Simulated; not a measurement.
# The vacancy V_Si in Si (Fd-3m) at charge −2, part 2 of 2

How does the lattice of Si (Fd-3m) respond to V_Si at charge −2, and which states lie at the filling edge? The model is a cell of 54 host atoms with 1 Si taken out.

Plane-wave PAW DFT, PBEsol; relaxation and single points of a defect supercell at fixed charge in a uniform background.

So far: Set-up; Relaxing the atoms, PBEsol.

## Step 2: Relaxing the atoms, PBEsol (continued)

Level of this step: plane-wave PAW DFT, PBEsol; relaxation of all atoms of a defect supercell at fixed charge in a uniform background.

Relaxation path (22 of 24):

```csv
step,energy less that of the first step (eV),largest force component (eV/Å)
1,0.0000,0.9439
2,-0.9037,0.4317
3,-1.0552,0.2018
4,-1.1312,0.1494
5,-1.1845,0.2479
6,-1.3386,0.2730
8,-1.5327,0.1132
9,-1.5385,0.1205
10,-1.4905,0.4329
11,-1.5567,0.0522
12,-1.5453,0.1312
13,-1.5582,0.0112
14,-1.5583,0.0066
15,-1.5584,0.0060
16,-1.5595,0.0463
17,-1.5657,0.1470
19,-1.6037,0.1381
20,-1.6237,0.0903
21,-1.6264,0.0926
22,-1.6276,0.0672
23,-1.6319,0.0113
24,-1.6319,0.0113
```

Relaxation steps 10, 12, 18 were tried and not accepted.

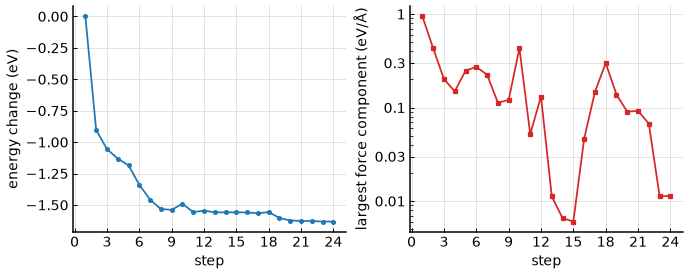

Energy and largest force along the relaxation.

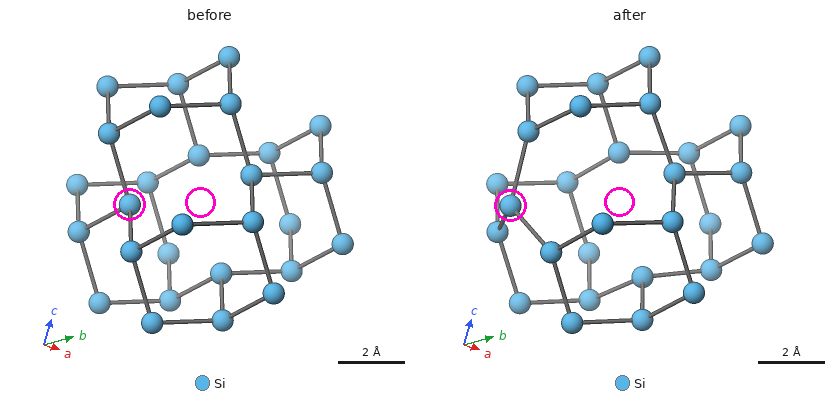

Before and after: the atoms that start within 5 Å of the centre. Si21, which moves most, is ringed if it is among them. A ring with no atom in it marks the empty centre.

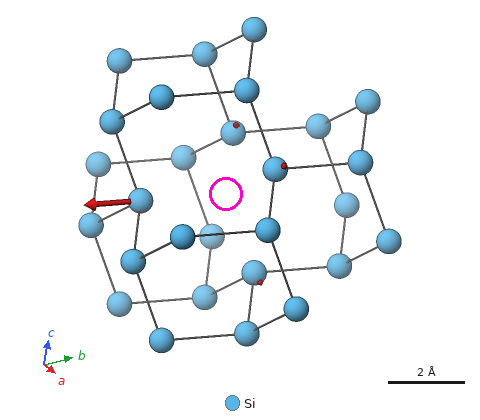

Displacements in the relaxation from the typed sites near the centre, scaled; the longest in the cell stands for 1.30 Å. A ring marks the centre wherever it is empty.

The atoms that moved most (Å, from the sites as typed, ahead of the random displacement):

```csv
atom,dx,dy,dz,length
Si21,-0.751,0.750,-0.752,1.301
Si27,0.094,0.058,0.095,0.146
Si25,-0.059,-0.093,0.092,0.143
Si9,0.090,-0.090,-0.059,0.140
Si39,-0.029,0.028,0.040,0.057
Si24,0.043,0.025,-0.026,0.056
Si22,-0.024,-0.044,-0.025,0.056
Si35,0.030,-0.030,0.026,0.050
```

The largest force component ends at 0.0113 eV/Å, within the tolerance of 0.02 eV/Å. The energy fell by 1.63 eV, counted from the randomly displaced start.

Neighbours of the ideal centre at the end:

```csv
atom,distance (Å)
Si9,2.491
Si25,2.495
Si27,2.496
Si21,3.652
Si16,3.833
Si31,3.838
Si33,3.841
Si29,3.845
Si12,3.846
Si45,3.846
Si43,3.846
Si10,3.846
Si26,3.846
Si22,3.876
Si24,3.877
Si39,3.882
```

## Step 3: Single point on the relaxed structure

The relaxed structure is kept and the sampling changed to a 2×2×2 shifted mesh. This run also reports how far each state near the gap is spread, and the spin density at the nuclei.

The sampling is now a 2×2×2 shifted mesh.

The input, qm2_M2.point/input.yaml:

```yaml
crystal:
  checkpoint: "../qm2_M2.relax.run"
  host: checkpoint
total_charge: -2
basis:
  ecutwfc: 420
  xc_grid: 2
hamiltonian:
  xc: pbesol
kpoints:
  mp_grid: { grid: [2, 2, 2], shift: [0.5, 0.5, 0.5] }
magnetization:
  spin_polarized: true
  initial_magnetization: 2
  spin_locking: { lock_magnetization: hard }
scf:
  occupations: { method: fermi_dirac, width: 0.01 }
  max_iter: 60
output:
  forces: true
  eigenvalues: true
  charged_corrections:
    epsilon: 13.29
    static_epsilon: 13.29
    defect_position: [0.5, 0.5, 0.5]
  eigenstates: { localisation: true }
  populations: true
  efg: {}
checkpoint:
  read: "../qm2_M2.relax.run"
  write: "../qm2_M2.point.run"
  compress: false
  write_wavefunctions: false
  write_every: 100000
```

Command:

```
$ dft run input.yaml --threads 4 --pin off --max-ram 6594MiB --backend cpu --events-out ev --progress --plain --runs-dir out
```

Numbers of over 12 decimals in the logs are rounded to 6 here.

The log of the run:

```text
[...]
crystal.checkpoint: the structure is that of <dir>, a `relax` run, at its step 24: its result, under pbesol at a charge of -2 e; 53 atoms read, 0 with a starting moment; crystal.structure_sha256 for this input is
[...]
Crystal: 53 atoms, lattice volume = 1082.920 Å³
Basis set: ecut = 420 eV, 21187 PW (Γ), exchange–correlation on 160×160×160 points (8 copies of the dense FFT grid, shifted against one another)
Bands: 161, of which v1, the nominal top of the filled ones, is band 107 counted from 1 (106 counted from 0)
Symmetry: 1 space group operations
[...]
k-points: 4 of 8 (time reversal used)
[...]
Starting moments: Σ|m| = 2 μB on 53 of 53 sites; this step starts from the density that it was given
[...]
SCF iter  13: F=-32921.271740 eV  HF=-32921.271740 eV  |F-HF|=4.95e-10  |Δ(HF+E_count)|=   1.11e-9  Δρ=8.17e-8 (↑8.17e-8 ↓7.43e-8)  dr2=1.01e-9  dr2_m=1.96e-11  M=2.000 μB ∫|m|=2.016 μB  ethr=1.89e-12  ⟨swp⟩=3.0  Hψ=2100  notcnv=0
SCF 1 converged in 13 iterations: F = -32921.271740 eV  dr2 = 1.01e-9
[...]
SCF converged after 13 iterations
Stability checked in part: among states of this total moment the steps that led to this state did not find it unstable. No probe was made; neither looks for a lower state of another moment (fixed_total_moment; see scf.lower_state_search)
Magnetization: 2.0000 μB (108.0000 up, 106.0000 down)
Absolute magnetization: 2.0158 μB (∫|ρ↑−ρ↓|, with the PAW one-centre terms)
[...]
Per-site moments (μB) at R_I (Å): [(0.00362139, 0.968165), (0.00335188, 0.967524), (0.00576997, 0.964680), [... 50 left out ...]
Free energy (F): -32921.271740 eV
[...]
Internal energy: -32921.266059 eV  (E = F + TS)
E sigma→0 (E₀):  -32921.268899 eV
Entropy (-TS):   -0.005681 eV (-0.107 meV/atom)
Fermi energy:    6.597519 (↑ 6.709061, ↓ 6.323602) eV
[...]
--- Forces (eV/Å), atoms counted from 1 ---
  atom   1  Si     0.00528470     0.03959941     0.00349453
  atom   2  Si    -0.10675652     0.03639551    -0.10383799
  [... 6 atoms left out ...]
  atom   9  Si    -0.46325349     0.52091678     0.33490461
  [... 2 atoms left out ...]
  atom  12  Si     0.02672348    -0.29875089     0.09857130
  [... 3 atoms left out ...]
  atom  16  Si     0.13670453    -0.19755854    -0.26641660
  [... 4 atoms left out ...]
  atom  21  Si     0.56707817    -0.47922029     0.55865215
  [... 3 atoms left out ...]
  atom  25  Si     0.33488736     0.52189013    -0.46751448
  [... 1 atom left out ...]
  atom  27  Si    -0.48082721    -0.24868973    -0.48340465
  [... 1 atom left out ...]
  atom  29  Si     0.06980735    -0.09842744     0.27818669
  [... 1 atom left out ...]
  atom  31  Si    -0.26540794    -0.21072704     0.14296742
  [... 1 atom left out ...]
  atom  33  Si     0.20314777     0.28451957     0.20564955
  [... 11 atoms left out ...]
  atom  45  Si     0.28176014    -0.09388590     0.06995653
  [... 8 atoms left out ...]
  max |Σ_I F_I| component: 3.20e-7 eV/Å
--- PAW observables at the nuclei: V_zz in 10²¹ V/m², potentials from the cell's mean, atoms counted from 1 ---
  [... 16 lines on atoms farther from the defect left out ...]
  atom   9  Si V_zz =    +3.390528   η = 0.2956   by run symmetry: allowed
            electrostatic potential = -1358.297602 V   contact ρ = 12764.375004 e/Å³   contact ρ_s (e/Å³): all electrons +0.522114, valence +0.531551
  [... 4 lines on atoms farther from the defect left out ...]
  atom  12  Si V_zz =    -0.691255   η = 0.9882   by run symmetry: allowed
[...]
atom  16  Si V_zz =    -0.664979   η = 0.3399   by run symmetry: allowed
[...]
atom  21  Si V_zz =    +0.843725   η = 0.0889   by run symmetry: allowed
[...]
atom  25  Si V_zz =    +3.414300   η = 0.2992   by run symmetry: allowed
[...]
atom  27  Si V_zz =    +3.417851   η = 0.2820   by run symmetry: allowed
[...]
atom  29  Si V_zz =    +0.708585   η = 0.6695   by run symmetry: allowed
[...]
atom  31  Si V_zz =    -0.666628   η = 0.3470   by run symmetry: allowed
[...]
atom  33  Si V_zz =    -0.585416   η = 0.1711   by run symmetry: allowed
[...]
atom  45  Si V_zz =    +0.709103   η = 0.6683   by run symmetry: allowed
[...]
--- Charged-cell corrections in eV (Makov–Payne, q = -2.000 e, ε = 13.290) ---
[...]
E_corr1          = +0.609487  (monopole, q²α_M/2εL)
[...]
--- Band table (eV; the first three rows and the last of 8) ---
[...]
[... further k-points left out ...]
--- Löwdin populations: 53 sites ---
  site symbol       q [e]    m [muB]
     0     Si      3.9883     0.0125
     1     Si      3.9888     0.0124
  [... 6 atoms left out ...]
     8     Si      4.0889     0.1745
  [... 2 atoms left out ...]
    11     Si      3.9827     0.0147
  [... 3 atoms left out ...]
    15     Si      4.0055     0.0231
  [... 4 atoms left out ...]
    20     Si      4.0466     0.0930
  [... 3 atoms left out ...]
    24     Si      4.0881     0.1718
  [... 1 atom left out ...]
    26     Si      4.0856     0.3663
  [... 1 atom left out ...]
    28     Si      3.9820     0.0235
  [... 1 atom left out ...]
    30     Si      4.0065     0.0234
  [... 1 atom left out ...]
    32     Si      4.0072     0.0309
  [... 11 atoms left out ...]
    44     Si      3.9822     0.0236
  [... 8 atoms left out ...]
  spilling = 0.010652 (of n_electrons = 214.000000)
```

Wall time 2 min (4 threads of Arm Neoverse V2, shared host); peak memory 3.7 GiB.

The column dr2 measures how far the density is from self-consistency, as an energy; F and HF (Harris–Foulkes) agree once it is small.

Under PBEsol at a 2×2×2 shifted mesh the largest force component on this structure is 0.57 eV/Å, so it isn't at rest in these settings.

States next to the filling edge at the first k-point, on the run's own zero (eigenstates.tsv). The participation number counts the atoms that a state is spread over, of 53; bands count from 0.

```csv
spin,band,energy (eV),occupation,participation,largest share on,share
down,100,5.060,1.00,18.1,Si9,0.13
down,101,5.220,1.00,29.1,Si27,0.08
down,102,5.249,1.00,26.7,Si24,0.08
down,103,5.559,1.00,48.2,Si21,0.04
down,104,5.571,1.00,47.3,Si30,0.03
down,105,6.072,1.00,21.8,Si21,0.16
down,106,6.689,0.00,22.3,Si27,0.16
down,107,6.711,0.00,50.3,Si40,0.03
down,108,6.769,0.00,48.8,Si21,0.04
down,109,6.877,0.00,34.5,Si27,0.10
down,110,6.965,0.00,43.0,Si3,0.03
up,102,5.215,1.00,26.9,Si24,0.08
up,103,5.533,1.00,47.9,Si21,0.04
up,104,5.537,1.00,46.9,Si30,0.03
up,105,5.962,1.00,20.1,Si21,0.17
up,106,6.478,1.00,11.2,Si27,0.25
up,107,6.656,0.99,50.3,Si40,0.03
up,108,6.719,0.26,48.9,Si21,0.03
up,109,6.795,0.00,47.2,Si27,0.04
up,110,6.915,0.00,44.7,Si19,0.03
up,111,6.970,0.00,43.0,Si8,0.04
up,112,6.998,0.00,13.9,Si25,0.17
```

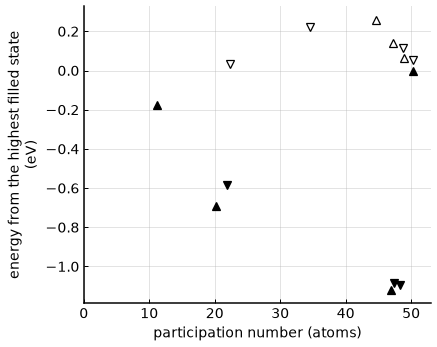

States next to the filling edge at the first k-point: energy against spread. Filled marks are occupied, open marks empty; triangles up and down are the spins.

Valence electrons by atom (Löwdin), nearest atoms first, with the excess over far atoms of the same element, which can also hold differences between inequivalent host sites (the log counts sites from 0):

```csv
atom,distance from the centre (Å),electrons,excess
Si9,2.49,4.089,0.103
Si25,2.49,4.088,0.103
Si27,2.50,4.086,0.100
Si21,3.65,4.047,0.061
Si16,3.83,4.006,0.020
Si31,3.84,4.006,0.021
Si33,3.84,4.007,0.022
Si29,3.84,3.982,-0.004
```

The largest moments in the atoms' spheres: Si27 0.11, Si9 0.05, Si25 0.05, Si21 0.04, Si44 0.02, Si28 0.02 μB.

Contact couplings A = (2/3) μ0 ge μB gN μN ρs / (2S h), for each element's most abundant magnetic isotope:

```csv
atom,isotope,distance from the centre (Å),contact spin density (e/Å³),A (MHz)
Si27,29Si,2.50,1.19,-78.3
Si21,29Si,3.65,0.922,-60.7
Si9,29Si,2.49,0.522,-34.4
Si25,29Si,2.49,0.511,-33.6
Si44,29Si,5.93,0.409,-27.0
Si28,29Si,5.93,0.409,-27.0
Si22,29Si,3.88,0.344,-22.6
Si46,29Si,5.93,0.323,-21.3
Si32,29Si,5.88,0.237,-15.6
Si10,29Si,3.85,0.236,-15.5
```

From the caveats of place-levels on the PBEsol run of this state at a 2×2×2 shifted mesh, each cut to its opening words:

- charge −2 (2 μB): how wide its charge is, is not read beside other atoms or cores, and a band state would take no correction
- charge −2 (2 μB): its alignment with the host at atomic sites is doubtful: the mean over the far sites moves by +0.0710 eV from their farther parts to their nearer, more than [...]
- charge −2 (2 μB): its moments are held at its close (magnetization.spin_locking), by a field of 0.112 eV a Bohr magneton, and its energy and levels are of the state that this [...]

## Step 4: Results

- charge: −2
- total moment: 2.00 μB, locked in the input
- energy over the lowest state of this charge, uncorrected: 0.19 eV
- energy gained in the first finished relaxation of this state as set up: 1.63 eV, from the randomly displaced start
- largest displacement from the ideal sites: 1.30 Å
- atoms nearest to the centre: Si 2.49, Si 2.49, Si 2.50, Si 3.65, Si 3.83, Si 3.84, Si 3.84, Si 3.84, Si 3.85, Si 3.85, Si 3.85, Si 3.85, Si 3.85, Si 3.88 Å
- states at the filling edge: filled in part

**Reading.** At charge −2 the cell relaxes by 1.63 eV from its start (a figure that depends in part on that start) in its first finished relaxation; after the last one (PBEsol) atoms stand up to 1.30 Å from the ideal sites. place-levels (PBEsol) holds charge −2 at 0 μB (lowest) and 2 μB (0.20 eV over the lowest), and puts (−1/−2) at 0.99 eV (with band filling) above the valence top, with a gap of 0.46 eV. Another run of this charge, with another spin or start, lies 0.19 eV lower under PBEsol at a 2×2×2 shifted mesh, a margin that sampling or further relaxation can turn. The energy fell by 1.632 eV from the randomly displaced start; against the sites as typed, Si21 ends farthest off, by 1.30 Å. Under PBEsol at a 2×2×2 shifted mesh, some levels at the filling edge are filled in part, under a smearing of 0.01 eV. Under PBEsol the spin or a carrier reads as spread out; as far as it is, those hyperfine couplings shrink as the cell grows and aren't those of a centre alone. Limits: PBEsol makes the gap too small and tends to spread out bound carriers; force components of up to 0.57 eV/Å remain in a run at the final settings.

[Logs are printed without paths, hosts, clocks, repeated set-up lines and the standing remarks that a program may print on its own settings, such as how far it seeks lower states.]

[Hosts, paths, dates, database ids (printed as entryN), source tags and the programs' standing remarks are cut or masked in the printed files.]

[A defect's name tells the site on which it was built; relaxed atoms can leave that site.]

[For some hosts the program warned that the k-mesh of the response run may be too coarse for force constants and the static dielectric constant; such warnings are not shown here.]
